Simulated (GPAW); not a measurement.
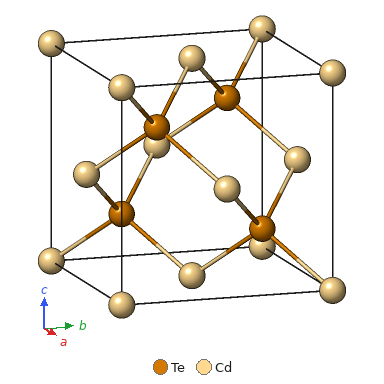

System: CdTe, space group F-43m (No. 216). The picture shows the conventional cell.

Structure:
```cif
data_structure
_symmetry_space_group_name_H-M 'P 1'
_symmetry_Int_Tables_number 1
_cell_length_a 4.5326
_cell_length_b 4.5326
_cell_length_c 4.5326
_cell_angle_alpha 60.000
_cell_angle_beta 60.000
_cell_angle_gamma 60.000
_cell_volume 65.84
loop_
_atom_site_label
_atom_site_type_symbol
_atom_site_fract_x
_atom_site_fract_y
_atom_site_fract_z
_atom_site_occupancy
Te1 Te 0.75000 0.75000 0.75000 1
Cd1 Cd 0.00000 0.00000 0.00000 1
```

Method: PAW DFT in plane waves, on a grid or in atomic orbitals, no spin polarisation; energies at scaled volumes of the given cell, shape and fractions fixed, counted from the fit's minimum, third-order Birch-Murnaghan fit (GPAW 26.7.0). Level: SCAN with D3.

```csv
setting,value
k mesh,6×6×6
occupations,Fermi–Dirac
smearing width,0.05 eV
potentials,GPAW PAW data sets (gpaw data 1.2.1)
wave cutoff,600 eV
program settings,basis pw
```

What does the calculation give for the energy and pressure against volume? The volume takes the values 30.95, 31.61, 32.26, 32.92, 33.58, 34.24, 34.90 Å³/atom.

A third-order Birch–Murnaghan fit gives V0 = 34.30 Å³/atom, B0 = 41.5 GPa and B′ = 4.5. The energy is 51.34 meV/atom at volume 30.95 Å³/atom and 1.30 meV/atom at 34.90 Å³/atom; the lowest computed point is at volume 34.24 Å³/atom (0.02 meV/atom), and no other minimum shows. The pressure falls from 5.35 GPa at volume 30.95 Å³/atom to −0.73 GPa at 34.90 Å³/atom, and changes sign near 34.26 Å³/atom.

| volume (Å³/atom) | energy (meV/atom) | pressure (GPa) |
| --- | --- | --- |
| 30.95 | 51.34 | 5.35 |
| 31.61 | 31.90 | 4.05 |
| 32.26 | 17.54 | 2.88 |
| 32.92 | 7.74 | 1.83 |
| 33.58 | 2.04 | 0.89 |
| 34.24 | 0.02 | 0.03 |
| 34.90 | 1.30 | −0.73 |

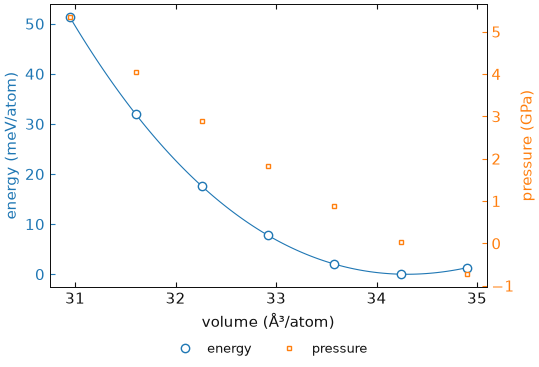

Note: the fit and the printed pressures don't fully agree, or the minimum lies near the end of the range.

The SCAN+D3 equation of state behind this (2 atoms in its input) took 4.3 min of wall time on one thread of Intel Xeon Platinum 8559C (Emerald Rapids). The host was shared, so the time is rough.
